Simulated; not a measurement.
MoTe$_{2}$: dielectric-response calculation

The run: dielectric-response calculation of MoTe$_{2}$ (6 atoms in the cell). Method and program: DFT, PBE, plane waves, PAW, no spin polarisation.

The structure derives from a Materials Project entry. The geometry comes from this level: r2scan-rvv10. Figures and captions count atoms from 1; the log counts them from 0 in places.

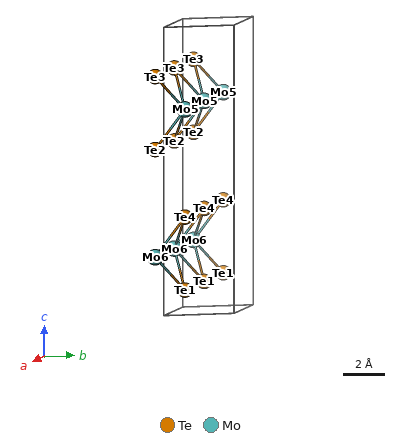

**Figure 1.** The input geometry (ball-and-stick view of the cell of the calculation, repeated 3 × 1 × 1, seen slightly off an axis; atoms are numbered from 1 in the order of the input). An atom can appear more than once, as a periodic image. Near neighbours in the periodic cell (some may lie outside the picture): Te has 3 Mo at 2.72 Å; Mo has 6 Te at 2.72 Å.

**Input**
```yaml
crystal:
  lattice:
    - [3.5421311991, 0.0, 0.0]
    - [-1.7710655996, 3.067575602, 0.0]
    - [0.0, 0.0, 14.1762755547]
  atoms:
    - { symbol: Te, position: [0.3333333333, 0.6666666667, 0.1233990641] }
    - { symbol: Te, position: [0.6666666667, 0.3333333333, 0.6234237379] }
    - { symbol: Te, position: [0.6666666667, 0.3333333333, 0.8766009359] }
    - { symbol: Te, position: [0.3333333333, 0.6666666667, 0.3765762621] }
    - { symbol: Mo, position: [0.3333333333, 0.6666666667, 0.7500122962] }
    - { symbol: Mo, position: [0.6666666667, 0.3333333333, 0.2499877038] }
kpoints:
  mp_grid: { grid: [9, 9, 2] }
hamiltonian:
  xc: pbe
scf:
  occupations: { method: fixed }
dielectric: {}
```

Hardware: 4 threads of Intel Xeon (Granite Rapids), 32 GiB of memory available, shared host.

Launched with:
```bash
dft run input.yaml --threads 4 --pin off --max-ram 5529MiB --backend cpu --events-out ev --progress --plain --runs-dir out
```

**The program's output**
```
Engine: dft, x86_64-unknown-linux-gnu
Pseudopotentials: kind: paw
Pseudopotential: Te, paw, valence charge 16, recommended cutoff 420 eV (normal), Te.paw
Pseudopotential: Mo, paw, valence charge 14, recommended cutoff 420 eV (normal), Mo.paw
Functional definition: PBE
  parameter kappa = 0.804
  parameter beta = 0.06672455060314922
  exchange = pbe_x(kappa = kappa, mu = beta*pi^2/3)
  correlation = pbe_c(beta = beta)
Crystal: 6 atoms, lattice volume = 154.036 Å³
Basis set: ecut = 420 eV, 2981 PW (Γ), exchange–correlation on 48×48×192 points (8 copies of the dense FFT grid, shifted against one another)
Bands: 56, of which v1, the nominal top of the filled ones, is band 46 counted from 1 (45 counted from 0)
Symmetry: 12 space group operations
k-points: 50 of 162 (irreducible under 2 space group operations, time reversal used)
Non-local potential: Te, projectors of the file, l = 0: 2, l = 1: 2, l = 2: 2, l = 3: 2
Non-local potential: Mo, projectors of the file, l = 0: 3, l = 1: 2, l = 2: 2, l = 3: 1
PAW form: soft (Blöchl's): semilocal exchange-correlation on the pseudo side does not see the compensation charge
PAW one-centre angular grid: Te, 590 points (default); XC on 64 Gauss nodes
PAW one-centre angular grid: Mo, 590 points (default); XC on 64 Gauss nodes
Initial density: superposition of atomic densities (neutral atoms: chi_scale 0, normalization atom), corrected by the library's trained network
Initial wavefunctions: pseudopotential atomic-orbital guess
Functional: x = pbe(κ = 0.804, μ = 0.2195149727645171), c = pbe(β = 0.06672455060314922)
SCF iter   1: F=—  HF=-37833.424644 eV  |F-HF|=—  |Δ(HF+E_count)|=         —  Δρ=4.13e-3  dr2=7.74e-3  ethr=1.77e-3  ⟨swp⟩=5.0  Hψ=8765  notcnv=0  defer=345
preconditioner: auto → Resta (q_TF=auto, 2.504 Å⁻¹)  ε∞=6.9  [insulator: Δε(μ)=0.851 eV  Ē_g=7.415 eV  n_scr=52 (ndim 8)  ℏωp=18.0 eV  f_vac=0.026  ε∞_Penn≈6.9]
SCF iter   2: F=—  HF=-37833.433025 eV  |F-HF|=—  |Δ(HF+E_count)|=   8.38e-3  Δρ=2.42e-3  dr2=2.77e-3  ethr=8.41e-6  ⟨swp⟩=2.2  Hψ=4268  notcnv=0  defer=398
SCF iter   3: F=—  HF=-37833.437407 eV  |F-HF|=—  |Δ(HF+E_count)|=   4.38e-3  Δρ=4.69e-4  dr2=1.00e-3  ethr=3.01e-6  ⟨swp⟩=2.0  Hψ=3670  notcnv=0  defer=396
SCF iter   4: F=—  HF=-37833.437329 eV  |F-HF|=—  |Δ(HF+E_count)|=   7.77e-5  Δρ=1.34e-4  dr2=2.28e-5  ethr=1.09e-6  ⟨swp⟩=2.0  Hψ=2896  notcnv=0  defer=390
SCF iter   5: F=—  HF=-37833.437363 eV  |F-HF|=—  |Δ(HF+E_count)|=   3.37e-5  Δρ=6.65e-5  dr2=6.88e-6  ethr=2.48e-8  ⟨swp⟩=2.0  Hψ=3464  notcnv=0  defer=265
SCF iter   6: F=—  HF=-37833.437383 eV  |F-HF|=—  |Δ(HF+E_count)|=   1.98e-5  Δρ=1.48e-5  dr2=4.26e-7  ethr=7.48e-9  ⟨swp⟩=2.0  Hψ=3561  notcnv=0  defer=199
SCF iter   7: F=—  HF=-37833.437383 eV  |F-HF|=—  |Δ(HF+E_count)|=   5.79e-7  Δρ=4.51e-6  dr2=4.16e-8  ethr=4.63e-10  ⟨swp⟩=2.0  Hψ=3518  notcnv=0  defer=199
SCF iter   8: F=—  HF=-37833.437383 eV  |F-HF|=—  |Δ(HF+E_count)|=   3.18e-8  Δρ=1.22e-6  dr2=5.73e-9  ethr=4.52e-11  ⟨swp⟩=3.0  Hψ=4644  notcnv=0  defer=199
SCF iter   9: F=—  HF=-37833.437383 eV  |F-HF|=—  |Δ(HF+E_count)|=   1.81e-9  Δρ=5.81e-7  dr2=4.54e-9  ethr=6.23e-12  ⟨swp⟩=2.0  Hψ=3375  notcnv=0  defer=199
SCF iter  10: F=—  HF=-37833.437383 eV  |F-HF|=—  |Δ(HF+E_count)|=  2.26e-10  Δρ=2.33e-7  dr2=2.78e-10  ethr=4.94e-12  ⟨swp⟩=2.0  Hψ=2985  notcnv=0  defer=199
SCF iter  11: F=-37833.437383 eV  HF=-37833.437383 eV  |F-HF|=7.28e-12  |Δ(HF+E_count)|=  5.82e-11  Δρ=5.19e-8  dr2=5.31e-12  ethr=1.00e-12  ⟨swp⟩=11.2  Hψ=10425  notcnv=0
SCF 1 converged in 11 iterations: F = -37833.437383 eV  dr2 = 5.31e-12
  greatest PAW one-centre occupation: 0.998 electrons in one spin orbital (limit 2), on the Mo atom at site 5 (counted from 0), in its partial waves of l = 0
NSCF: frozen V_eff on 4 k-points
DFPT response loops at Γ: preconditioner auto → Resta (q_TF=auto, 2.504 Å⁻¹)  ε∞=8.4 (no band partly filled); β = 1.00, the filter's whole step (`scf.mixing.beta` (0.50) is not read by the response loops at its default; to damp them type it under 1.00, their step now; it binds the ground state too); Broyden in place of MSR1
── the response to a field inside a basis, on 14×14×4 k-points: an SCF that follows is theirs, and a resumed run solves both again ──
Bands: 47, of which v1, the nominal top of the filled ones, is band 46 counted from 1 (45 counted from 0)
k-points: 210 of 784 (irreducible under 4 space group operations)
Initial density: handed on by an earlier stage of this run
Initial wavefunctions: pseudopotential atomic-orbital guess (no wavefunctions were taken with the density)
Eigensolver: Dense (210 Hₖ)
SCF iter   1: F=—  HF=-37833.170677 eV  |F-HF|=—  |Δ(HF+E_count)|=         —  Δρ=3.78e-4  dr2=1.05e-4  ethr=1.00e-1
preconditioner: auto → Resta (q_TF=auto, 2.504 Å⁻¹)  ε∞=10.7  [insulator: Δε(μ)=0.821 eV  Ē_g=5.778 eV  n_scr=52 (ndim 8)  ℏωp=18.0 eV  f_vac=0.024  ε∞_Penn≈10.7]
SCF iter   2: F=—  HF=-37833.170710 eV  |F-HF|=—  |Δ(HF+E_count)|=   3.31e-5  Δρ=2.10e-4  dr2=3.82e-5  ethr=1.14e-7
SCF iter   3: F=—  HF=-37833.170731 eV  |F-HF|=—  |Δ(HF+E_count)|=   2.14e-5  Δρ=5.47e-5  dr2=6.03e-6  ethr=4.16e-8
SCF iter   4: F=—  HF=-37833.170732 eV  |F-HF|=—  |Δ(HF+E_count)|=   9.31e-7  Δρ=3.47e-5  dr2=5.94e-6  ethr=6.55e-9
SCF iter   5: F=—  HF=-37833.170732 eV  |F-HF|=—  |Δ(HF+E_count)|=   5.93e-7  Δρ=8.34e-6  dr2=1.49e-7  ethr=6.45e-9
SCF iter   6: F=-37833.170732 eV  HF=-37833.170732 eV  |F-HF|=6.18e-9  |Δ(HF+E_count)|=   1.10e-7  Δρ=2.05e-6  dr2=2.46e-8  ethr=1.62e-10
SCF 1 converged in 6 iterations: F = -37833.170732 eV  dr2 = 2.46e-8
DFPT response loops at Γ: preconditioner auto → Resta (q_TF=auto, 2.504 Å⁻¹)  ε∞=8.5 (no band partly filled); β = 1.00, the filter's whole step (`scf.mixing.beta` (0.50) is not read by the response loops at its default; to damp them type it under 1.00, their step now; it binds the ground state too); Broyden in place of MSR1
SCF converged after 11 iterations
Free energy (F): -37833.437383 eV
Harris-Foulkes:  -37833.437383 eV  (|F-HF|=7.28e-12)
Internal energy: -37833.437383 eV  (E = F + TS)
E sigma→0 (E₀):  -37833.437383 eV
Fermi energy:    11.983084 eV
--- Per-component energies (eV) ---
  E_band       = -1186.579527
  E_kinetic    = 1608.314771
  E_local      = -7743.834853  (includes V_loc(G=0)·N_el)
  E_nonlocal   = -952.651141
  E_hartree    = 4294.219900
  E_xc         = -865.411449
  E_vxc        = -876.443089  (∫ρ·V_xc dr)
  E_paw        = -25053.928285  (= ΣΔE_a)
  E_vpaw       = -1810.404553  (= ΣTr[D̂ρ^β])
  E_aug_tail   = -0.000580  (compensation charges beyond the density's cutoff)
  E_ewald      = -9120.145747
  E_smearing   = -0.000000  (= −TS)
  E_closure    = 0.000000  (closes the sum)
  Σ components = -37833.437383   (vs F -37833.437383, Δ=0.00e0)
--- Band table (eV; the first three rows and the last of 50) ---
  k-point 0: bands = ["-48.8320", "-48.8320", "-24.6955", "-24.6955", "-24.6953", "-24.6953", "-24.6838", "-24.6838", "-24.6836", "-24.6836", "-24.6300", "-24.6300", "-24.6290", "-24.6290", "-24.6190", "-24.6190", "-24.6181", "-24.6181", "-24.6077", "-24.6066", "-24.5982", "-24.5972", "-22.9828", "-22.9828", "-22.8536", "-22.8536", "-22.8536", "-22.8536", "-0.9284", "-0.6708", "-0.0436", "0.3669", "6.2540", "7.3893", "9.0677", "10.1364", "10.1364", "10.1490", "10.1490", "10.9188", "10.9188", "10.9475", "10.9475", "11.0312", "11.5780", "11.9831", "14.8512", "14.8512", "14.9571", "14.9571", "15.0903", "15.0903", "15.2964", "15.2964", "17.5421", "18.0587"]
  k-point 1: bands = ["-48.8320", "-48.8320", "-24.6954", "-24.6954", "-24.6954", "-24.6954", "-24.6837", "-24.6837", "-24.6837", "-24.6837", "-24.6295", "-24.6295", "-24.6295", "-24.6295", "-24.6185", "-24.6185", "-24.6185", "-24.6185", "-24.6072", "-24.6072", "-24.5977", "-24.5977", "-22.9828", "-22.9828", "-22.8536", "-22.8536", "-22.8536", "-22.8536", "-0.8241", "-0.8239", "0.1835", "0.1838", "6.7030", "6.7035", "10.0443", "10.0447", "10.1426", "10.1426", "10.1426", "10.1426", "10.9332", "10.9332", "10.9333", "10.9333", "11.8861", "11.8866", "14.8852", "14.8852", "14.8853", "14.8853", "15.2119", "15.2119", "15.2120", "15.2120", "17.8921", "17.8922"]
  k-point 2: bands = ["-48.8310", "-48.8310", "-24.6942", "-24.6940", "-24.6929", "-24.6927", "-24.6857", "-24.6855", "-24.6815", "-24.6814", "-24.6310", "-24.6304", "-24.6299", "-24.6296", "-24.6221", "-24.6212", "-24.6192", "-24.6183", "-24.6066", "-24.6057", "-24.5969", "-24.5959", "-22.9750", "-22.9749", "-22.8693", "-22.8692", "-22.8565", "-22.8565", "-0.7593", "-0.5040", "0.0795", "0.4761", "6.4412", "7.5663", "8.9628", "9.7576", "9.7875", "10.2696", "10.2916", "10.3479", "10.6957", "10.7344", "10.9063", "11.0653", "11.8073", "11.8162", "14.3571", "14.3696", "14.3733", "14.4899", "14.7168", "14.9466", "14.9726", "15.1428", "18.1628", "18.7286"]
  k-point 49: bands = ["-48.8245", "-48.8245", "-24.6980", "-24.6980", "-24.6823", "-24.6823", "-24.6780", "-24.6780", "-24.6711", "-24.6711", "-24.6417", "-24.6417", "-24.6359", "-24.6359", "-24.6276", "-24.6276", "-24.6216", "-24.6216", "-24.6009", "-24.6009", "-24.5881", "-24.5881", "-22.9570", "-22.9570", "-22.9234", "-22.9234", "-22.8910", "-22.8910", "0.8194", "0.8195", "1.3027", "1.3028", "7.3499", "7.3500", "7.9419", "7.9419", "8.4352", "8.4354", "9.1973", "9.1975", "9.5882", "9.5883", "10.5917", "10.5919", "11.4003", "11.4003", "13.1254", "13.1256", "13.5224", "13.5224", "14.0927", "14.0929", "15.4948", "15.4951", "17.7648", "17.7650"]
--- Dielectric response (ions clamped): 3 representative field directions + reference, inside a basis on a mesh of 784 k-points (Σ response iterations 18) ---
  ε∞ (high-frequency dielectric tensor):
       19.734676     0.000000     0.000000
        0.000000    19.734676     0.000000
        0.000000     0.000000     9.677170
  Born effective charges Z* (e; rows j = field, columns β = displacement):
    site 0:
         1.60543    0.00000    0.00000
         0.00000    1.60543    0.00000
         0.00000    0.00000    0.78900
    site 1:
         1.60507    0.00000    0.00000
         0.00000    1.60507    0.00000
         0.00000    0.00000    0.78931
    site 2:
         1.60543    0.00000    0.00000
         0.00000    1.60543    0.00000
         0.00000    0.00000    0.78900
    site 3:
         1.60507    0.00000    0.00000
         0.00000    1.60507    0.00000
         0.00000    0.00000    0.78931
    site 4:
        -3.21050   -0.00000   -0.00000
        -0.00000   -3.21050   -0.00000
        -0.00000   -0.00000   -1.57831
    site 5:
        -3.21050   -0.00000   -0.00000
        -0.00000   -3.21050   -0.00000
        -0.00000   -0.00000   -1.57831
  Z* charge neutrality: 2.679e-2 e pre-enforcement
  solved inside a basis spanned on kpoints, on 14×14×4 k-points, its susceptibility summed on 16×16×4: ε∞ is read to err by 1.1e-1, Z* by 2.5e-2 e (field_mesh: kpoints solves on kpoints); Z* is corrected for what the basis lacks
```

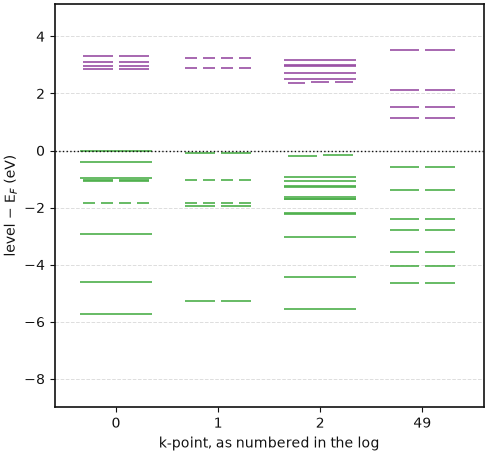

**Figure 2.** Kohn–Sham levels near the Fermi level (dotted) at the few k-points that the log prints; levels within 0.02 eV of each other stand side by side. Among these points the highest filled and lowest empty levels are 1.14 eV apart; the gap on the full mesh, 0.84 eV, has an edge at a point that isn't printed.

**Key numbers**

| quantity | value |
| --- | --- |
| outcome | converged |
| space group (tolerance 0.01 Å) | P6₃/mmc (194) |
| electrons treated | 92 |
| free energy | −37833.4374 eV |
| Fermi energy | 11.983 eV |
| gap on the k-point mesh | 0.84 eV |
| ε∞ (xx, yy, zz) | 19.73, 19.73, 9.68 |
| Born charges (mean of the diagonal) | Mo5, Mo6 (−2.67 e); all 4 Te atoms (1.33 e) |
| wall time | 99 s (CPU time 6.3 min) |
| peak memory | 3.2 GiB |
